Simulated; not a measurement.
## Optical spectrum of RbBr, level by level

Settings are changed, step by step, from a base run on RbBr. The cell comes from an older database entry, whose edges can differ from later determinations, mostly by under a per cent.

Calculated with an electronic-structure code; DFT, PBE, plane-wave PAW, default files, scalar-relativistic, independent-particle optical response without local fields.

The database entry behind the starting cell differs from later determinations by our own check (about 0.5 % short), so it need not match the best structure at ambient conditions.

### Step 1. The structure

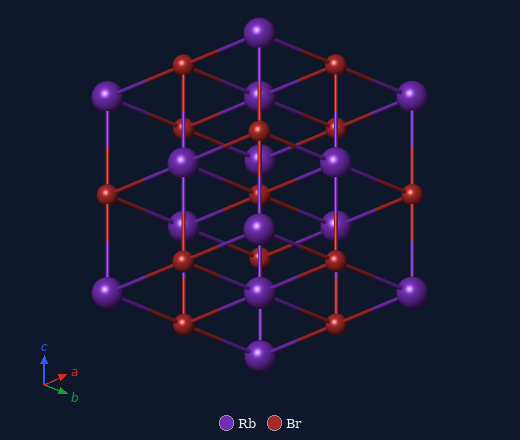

Start, viewed from a free direction; rubidium purple, bromine red. This picture shows the conventional cell, with its axes. Some periodic images of atoms are drawn too.

Coordinates:

```cif
data_structure
_symmetry_space_group_name_H-M 'P 1'
_symmetry_Int_Tables_number 1
_cell_length_a 4.8465
_cell_length_b 4.8465
_cell_length_c 4.8465
_cell_angle_alpha 60.000
_cell_angle_beta 60.000
_cell_angle_gamma 60.000
_cell_volume 80.50
loop_
_atom_site_label
_atom_site_type_symbol
_atom_site_fract_x
_atom_site_fract_y
_atom_site_fract_z
_atom_site_occupancy
Rb1 Rb 0.00000 0.00000 0.00000 1
Br2 Br 0.50000 0.50000 0.50000 1
```

### Step 2. Spectrum

With the density converged, the vertical transitions are summed over the zone.

input.yaml reads:

```yaml
crystal:
  lattice:
    - [0.0, 3.427, 3.427]
    - [3.427, 0.0, 3.427]
    - [3.427, 3.427, 0.0]
  atoms:
    - { symbol: Rb, position: [0.0, 0.0, 0.0] }
    - { symbol: Br, position: [0.5, 0.5, 0.5] }
kpoints:
  mp_grid: { grid: [6, 6, 6] }
scf:
  occupations: { method: fixed }
hamiltonian:
  xc: pbe
  pseudopotentials: { kind: paw }
output:
  optics:
    e_range: [0, 22]
    de: 0.05
    sigma: 0.15
    nscf_kmesh: { grid: [10, 10, 10] }
    bands: { spectra_wanted_up_to: 22 }
```

Started as:

```console
$ dft run input.yaml --threads 4 --pin off --max-ram 8192MiB --backend cpu --events-out ev --progress --plain --runs-dir out
```

Numbers of over 12 decimals in the logs are rounded to 6 here.

What it wrote:

```text
[...]
Crystal: 2 atoms, lattice volume = 80.496 Å³
Basis set: ecut = 420 eV, 1591 PW (Γ)
Bands: 12, of which v1, the nominal top of the filled ones, is band 8 counted from 1 (7 counted from 0)
[...]
Space group: Fm-3m (ITA 225), of the structure as read, at distance tolerance 4.3e-5 Å
k-points: 16 of 216
[...]
preconditioner: auto → none  [insulator: Δε(μ)=4.357 eV  Ē_g=13.347 eV  n_scr=14 (ndim 8)  ℏωp=15.5 eV  f_vac=0.082  ε∞_Penn≈2.3]
[...]
SCF 1 converged in 7 iterations: F = -6054.053396 eV  dr2 = 6.19e-13
[...]
SCF converged after 7 iterations
Free energy (F): -6054.053396 eV
[...]
Fermi energy:    1.219748 eV
[...]
(head of the table of spectra)
# eps_inf(xx yy zz) = 2.818943 2.818943 2.818943
# eps_inf_bands = all
# eps_inf_summed_bands(xx yy zz) = 2.814603 2.814603 2.814603
# eps_inf_completed(xx yy zz) = 2.818943 2.818943 2.818943
# k_sum = mesh_cells
# eps2_relative_error = 0.0018
# eps_inf_relative_error = 0.0038
# f_sum_n_eff(xx yy zz) = 15.083853 15.083853 15.083853 of n_electrons = 16.000000
# f_sum_n_eff_momentum_only(xx yy zz) = 15.550501 15.550501 15.550501
# n_bands = 48
# n_bands_set_by = photon_energy
# valid_up_to_ev = 31.641777
# evaluated_top_ev = 60.900000
# all_electron_strengths = true
# band_completion = completed
# lanczos_steps = 5
# wanted_up_to_ev = 22.000000
# change_inside_cells = 0.0001 (estimated)
```

The job ended after 8.5 s (4 threads of AMD EPYC 7R43, shared host; peak memory 0.74 GiB; 31 s of CPU time).

This step gave:

```
electronic dielectric constant ε∞, mean over x, y and z (by symmetry where fewer were run) : 2.819
absorption onset, first axis (α over 10⁴ cm⁻¹, or the direct gap if that lies higher)      : 4.365 eV
main peak of Im epsilon, first axis                                                        : 7.177 eV
least direct gap on the mesh                                                               : 4.365 eV
bands summed                                                                               : 48
spectra valid up to                                                                        : 31.64 eV
program's estimate of the k-sum error in Im epsilon                                        : 0.18 %
electrons in the f-sum                                                                     : 15.08
```

The Im ε, any direction has structure finer than the step of the table below, so its rows give means over 2 eV, whole bins alone (the curve runs from 0 to 22 eV). Peaks (eV: height): 7.2: 4.80, 9.2: 4.74, 14.4: 2.58, 17.6: 2.67, 19.6: 2.26.

Table of Im ε, any direction by photon energy; means over each step:

```
photon energy (eV)  Im ε, any direction
                 2                    0
                 4                0.134
                 6                 1.89
                 8                 2.82
                10                 2.64
                12                0.859
                14                 1.37
                16                 1.35
                18                 1.80
                20                 1.13
```

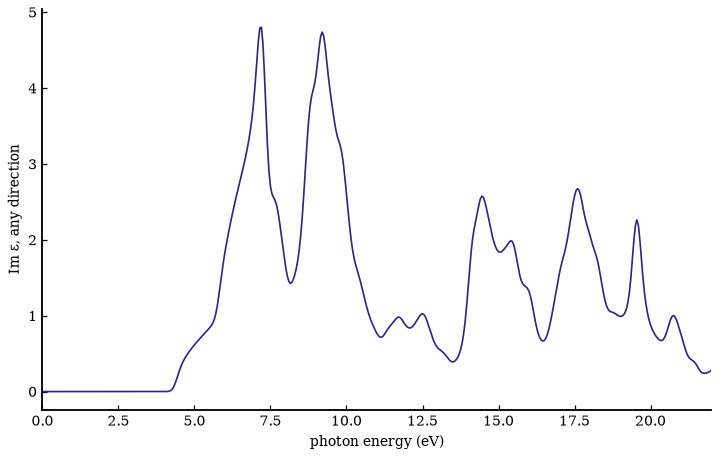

Im ε, any direction, plotted against photon energy.

### Step 3. Sum at the mesh points, 9×9×9

Without k·p interpolation the sum runs over the mesh points alone, as most programs do it; it is cheaper and noisier.

input.yaml, as its differences from that of step 2:

```diff
@@ -20,3 +20,4 @@
     sigma: 0.15
-    nscf_kmesh: { grid: [10, 10, 10] }
+    nscf_kmesh: { grid: [9, 9, 9] }
+    kdotp_interpolation: "off"
     bands: { spectra_wanted_up_to: 22 }
```

What it wrote:

```text
[...]
Crystal: 2 atoms, lattice volume = 80.496 Å³
Basis set: ecut = 420 eV, 1591 PW (Γ)
Bands: 12, of which v1, the nominal top of the filled ones, is band 8 counted from 1 (7 counted from 0)
[...]
k-points: 16 of 216
[...]
SCF 1 converged in 7 iterations: F = -6054.053396 eV  dr2 = 6.19e-13
[...]
SCF converged after 7 iterations
Free energy (F): -6054.053396 eV
[...]
Fermi energy:    1.219748 eV
[...]
(head of the table of spectra)
# eps_inf(xx yy zz) = 2.818836 2.818836 2.818836
# eps_inf_bands = all
# eps_inf_summed_bands(xx yy zz) = 2.814505 2.814505 2.814505
# eps_inf_completed(xx yy zz) = 2.818836 2.818836 2.818836
# k_sum = mesh_points (output.optics.kdotp_interpolation: off)
# eps_inf_relative_error = 0.0030
# f_sum_n_eff(xx yy zz) = 15.083234 15.083234 15.083234 of n_electrons = 16.000000
# f_sum_n_eff_momentum_only(xx yy zz) = 15.552606 15.552606 15.552606
# n_bands = 48
# n_bands_set_by = photon_energy
# valid_up_to_ev = 31.870521
# evaluated_top_ev = 60.600000
# all_electron_strengths = true
# band_completion = completed
# lanczos_steps = 5
# wanted_up_to_ev = 22.000000
```

It took 3.7 s on 4 threads; peak memory 0.46 GiB.

Numbers from this step:

```
spectra valid up to : 31.87 eV
```

The sum runs over mesh points 0.18 Å⁻¹ apart with no interpolation, so peaks are partly noise of the mesh and static values carry its error.

The Im ε has structure finer than the step of the table below, so its rows give means over 2 eV, whole bins alone (the curve runs from 0 to 22 eV). Peaks (eV: height): base run 7.2: 4.80, 9.2: 4.74, 14.4: 2.58, 17.6: 2.67, 19.6: 2.26; sum at the mesh points, 9×9×9 6.8: 4.00, 7.2: 5.34, 7.6: 3.35, 8.9: 4.85, 9.2: 4.83, 9.7: 4.02, 14.4: 2.56.

The runs together. Table of Im ε by photon energy; means over each step:

```
photon energy (eV)  base run  sum at the mesh points, 9×9×9
                 2         0                              0
                 4     0.134                          0.136
                 6      1.89                           1.89
                 8      2.82                           2.84
                10      2.64                           2.62
                12     0.859                          0.855
                14      1.37                           1.37
                16      1.35                           1.34
                18      1.80                           1.80
                20      1.13                           1.14
```

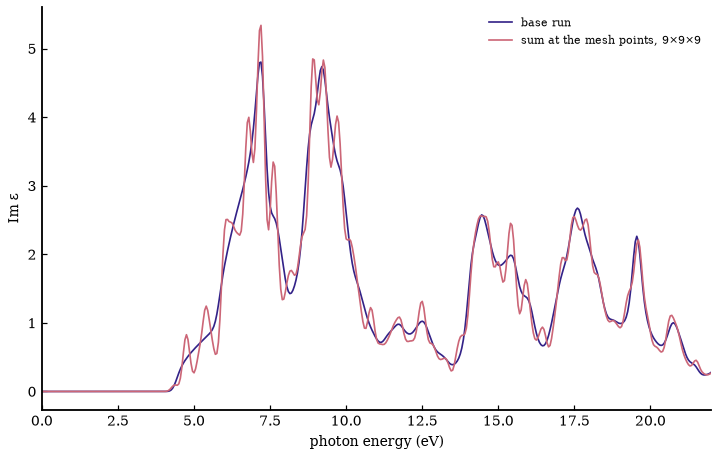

Im ε, plotted against photon energy.

ε∞ stays at 2.82 and the least direct gap stays at 4.36 eV, in 43 % of the base run's time.

### Step 4. Norm-conserving files

Norm-conserving potentials need a higher cutoff and treat the core region otherwise than PAW, so they check the potentials.

This step: DFT, PBE, plane waves, norm-conserving files, scalar-relativistic, independent-particle optical response without local fields.

input.yaml, the sections that differ from step 3:

```yaml
hamiltonian:
  xc: pbe
  pseudopotentials: { kind: nc }
output:
  optics:
    e_range: [0, 22]
    de: 0.05
    sigma: 0.15
    nscf_kmesh: { grid: [10, 10, 10] }
    bands: { spectra_wanted_up_to: 22 }
# crystal, kpoints, scf: as in step 3
```

What it wrote:

```text
[...]
Crystal: 2 atoms, lattice volume = 80.496 Å³
Basis set: ecut = 630 eV, 2891 PW (Γ)
Bands: 12, of which v1, the nominal top of the filled ones, is band 8 counted from 1 (7 counted from 0)
[...]
k-points: 16 of 216
[...]
SCF 1 converged in 7 iterations: F = -1271.060505 eV  dr2 = 2.90e-8
[...]
SCF converged after 7 iterations
Free energy (F): -1271.060505 eV
[...]
Fermi energy:    1.268397 eV
[...]
(head of the table of spectra)
# eps_inf(xx yy zz) = 2.831302 2.831302 2.831302
# eps_inf_bands = all
# eps_inf_summed_bands(xx yy zz) = 2.826879 2.826879 2.826879
# eps_inf_completed(xx yy zz) = 2.831302 2.831302 2.831302
# k_sum = mesh_cells
# eps2_relative_error = 0.0019
# eps_inf_relative_error = 0.0038
# f_sum_n_eff(xx yy zz) = 15.285347 15.285347 15.285347 of n_electrons = 16.000000
# f_sum_n_eff_momentum_only(xx yy zz) = 14.789873 14.789873 14.789873
# n_bands = 47
# n_bands_set_by = photon_energy
# valid_up_to_ev = 31.496087
# evaluated_top_ev = 60.500000
# band_completion = completed
# lanczos_steps = 6
# wanted_up_to_ev = 22.000000
# change_inside_cells = 0.0001 (estimated)
```

Elapsed: 8.9 s, on 4 threads; peak memory 0.77 GiB; 34 s of CPU time.

Read-outs, printed or worked out from the files:

* electronic dielectric constant ε∞, mean over x, y and z (by symmetry where fewer were run): 2.831
* absorption onset, first axis (α over 10⁴ cm⁻¹, or the direct gap if that lies higher): 4.364 eV
* least direct gap on the mesh: 4.364 eV
* bands summed: 47
* spectra valid up to: 31.50 eV
* program's estimate of the k-sum error in Im epsilon: 0.19 %
* electrons in the f-sum: 15.29

The Im ε has structure finer than the step of the table below, so its rows give means over 1 eV, whole bins alone (the curve runs from 0 to 22 eV). Peaks (eV: height): base run 7.2: 4.80, 9.2: 4.74, 14.4: 2.58, 17.6: 2.67, 19.6: 2.26; norm-conserving files 7.2: 4.81, 9.2: 4.76, 14.4: 2.61, 17.6: 2.71, 19.6: 2.30.

The runs together. Im ε against photon energy; means over each step:

```
photon energy (eV)  base run  norm-conserving files
                 3         0                      0
                 4    0.0336                 0.0336
                 5     0.600                  0.598
                 6      1.77                   1.77
                 7      3.68                   3.68
                 8      1.93                   1.94
                 9      3.88                   3.90
                10      2.56                   2.58
                11     0.905                  0.914
                12     0.923                  0.934
                13     0.644                  0.652
                14      1.42                   1.44
                15      2.04                   2.06
                16      1.23                   1.24
                17      1.53                   1.55
                18      2.06                   2.09
                19      1.19                   1.22
                20      1.15                   1.17
                21     0.701                  0.718
```

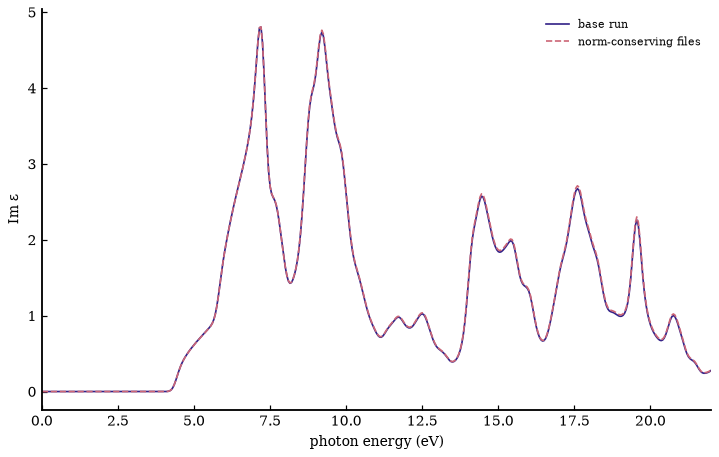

Im ε, plotted against photon energy.

ε∞ goes from 2.82 to 2.83, the least direct gap stays at 4.36 eV, the onset stays at 4.36 eV and the main peak stays at 7.18 eV, at about the same cost.

### Step 5. All-electron LAPW

The same functional with all electrons and no frozen core.

This step: DFT, PBE, all-electron LAPW, scalar-relativistic, independent-particle optical response without local fields.

input.yaml, as its differences from that of step 4:

```diff
@@ -14,3 +14,3 @@
   xc: pbe
-  pseudopotentials: { kind: nc }
+  pseudopotentials: { kind: all_electron, lapw: {} }
 output:
```

What it wrote:

```text
[...]
Crystal: 2 atoms, lattice volume = 80.496 Å³
Basis set: ecut = 139.470152 eV, 307 PW (Γ), exchange–correlation at level 2
Bands: 30, of which v1, the nominal top of the filled ones, is band 25 counted from 1 (24 counted from 0)
[...]
k-points: 16 of 216
[...]
SCF 1 converged in 9 iterations: F = -152051.290525 eV  dr2 = 1.84e-12
[...]
SCF converged after 9 iterations
Free energy (F): -152051.290525 eV
[...]
Fermi energy:    2.681385 eV
[...]
(head of the table of spectra)
# eps_inf(xx yy zz) = 2.816639 2.816639 2.816639
# eps_inf_bands = summed_not_served
# eps_inf_summed_bands(xx yy zz) = 2.816639 2.816639 2.816639
# eps_inf_relative_error = 0.0022
# f_sum_n_eff(xx yy zz) = 16.465523 16.465523 16.465523 of n_electrons = 50.000000
# n_bands = 71
# n_bands_set_by = photon_energy
# valid_up_to_ev = 34.747432
# evaluated_top_ev = 269.000000
```

Run time: 12 s. Hardware: 4 threads; peak memory 0.41 GiB; 46 s of CPU time.

This step gave:

```
electronic dielectric constant ε∞, mean over x, y and z (by symmetry where fewer were run) : 2.817
least direct gap on the mesh                                                               : 4.365 eV
bands summed                                                                               : 71
spectra valid up to                                                                        : 34.75 eV
electrons in the f-sum                                                                     : 16.47
```

The sum runs over mesh points 0.16 Å⁻¹ apart with no interpolation, so peaks are partly noise of the mesh and static values carry its error.

The Im ε has structure finer than the step of the table below, so its rows give means over 2 eV, whole bins alone (the curve runs from 0 to 22 eV). Peaks (eV: height): base run 7.2: 4.80, 9.2: 4.74, 14.4: 2.58, 17.6: 2.67, 19.6: 2.26; all-electron LAPW 6.5: 3.75, 7.0: 4.85, 9.2: 4.66, 14.4: 2.58, 17.6: 2.82, 19.6: 2.38.

The runs together. Table of Im ε by photon energy; means over each step:

```
photon energy (eV)  base run  all-electron LAPW
                 2         0                  0
                 4     0.134              0.124
                 6      1.89               1.88
                 8      2.82               2.84
                10      2.64               2.64
                12     0.859              0.858
                14      1.37               1.38
                16      1.35               1.35
                18      1.80               1.80
                20      1.13               1.13
```

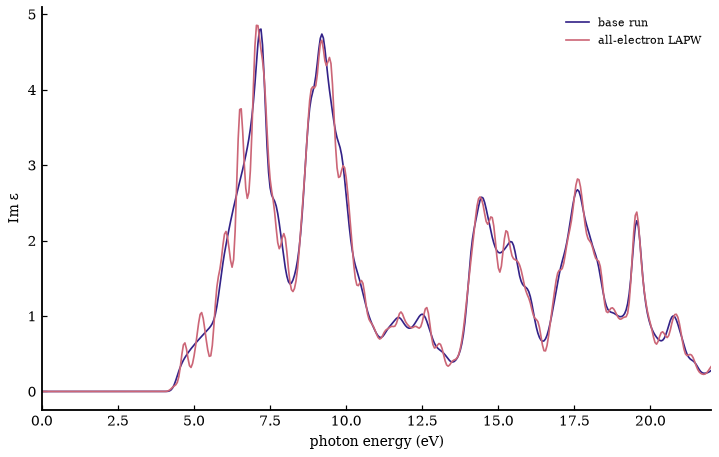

Im ε, plotted against photon energy.

ε∞ stays at 2.82 and the least direct gap hardly moves (4.365 to 4.365 eV), at 1.4 times the base run's time. This run lacks the estimate for the higher bands; the summed bands alone gave 2.81 in the other. Part of this change is the error of a sum at mesh points without interpolation, not the method.

### Step 6. Cost and result

Times are for 4 threads of AMD EPYC 7R43, shared host. Results by setting:

```
no.                                              run  electronic dielectric constant ε∞, mean over x, y and z (by symmetry where fewer were run)  least direct gap on the mesh (eV)   time  memory (GiB)
  1                                         spectrum                                                                                       2.819                              4.365  8.5 s          0.74
  2  sum at the mesh points, 9×9×9 (k not converged)                                                                                       2.819                              4.365  3.7 s          0.46
  3                            norm-conserving files                                                                                       2.831                              4.364  8.9 s          0.77
  4              all-electron LAPW (k not converged)                                                                                       2.817                              4.365   12 s          0.41
```

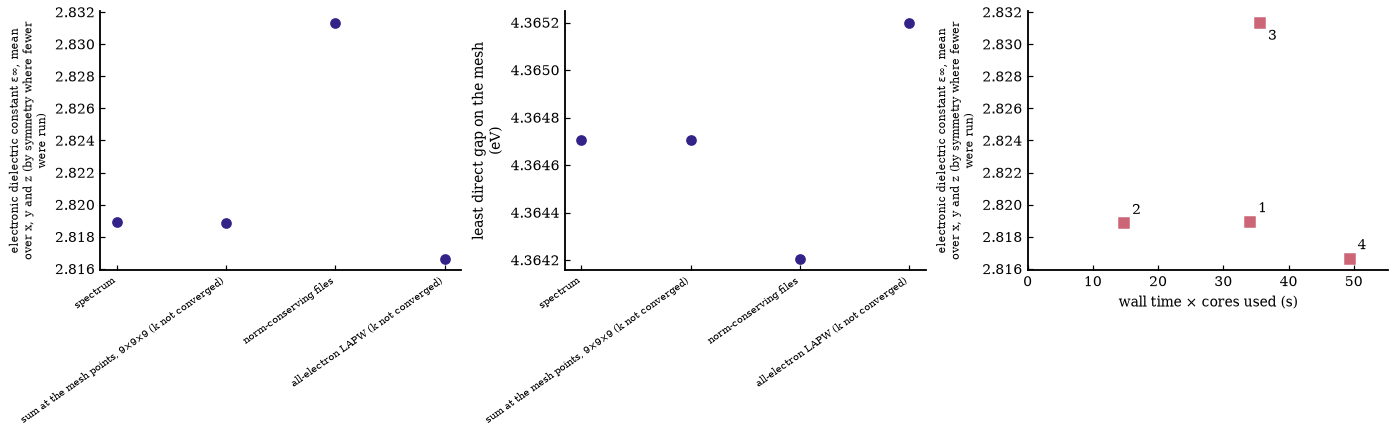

The series as plots; the last panel sets the first result against cost, with the runs numbered as in the table.

### Step 7. Results

| Property | Result |
| --- | --- |
| electronic dielectric constant ε∞, mean over x, y and z (by symmetry where fewer were run) (independent particles) | 2.82 |
| absorption onset, first axis (α over 10⁴ cm⁻¹, or the direct gap if that lies higher) | 4.36 eV |
| main peak of Im epsilon, first axis | 7.18 eV |

**Reading.** ε∞ changes by under 1 % in “norm-conserving files”, “all-electron LAPW” and “sum at the mesh points, 9×9×9”. Absorption passes 10⁴ cm⁻¹ from the direct gap on, 4.36 eV, in the ultraviolet, so the visible is passed. Excitons and phonon-assisted transitions are missing, and so are local fields; PBE gaps are as a rule too small, which pulls the onset down and ε∞ up. In the base run ε includes the program's bounded estimate of what the bands above those summed add.

[Logs are printed without paths, hosts, clocks, repeated set-up lines and the standing remarks that a program may print on its own settings, such as how far it seeks lower states.]

[Hosts, paths, dates, database ids (printed as entryN), source tags and the programs' standing remarks are cut or masked in the printed files.]
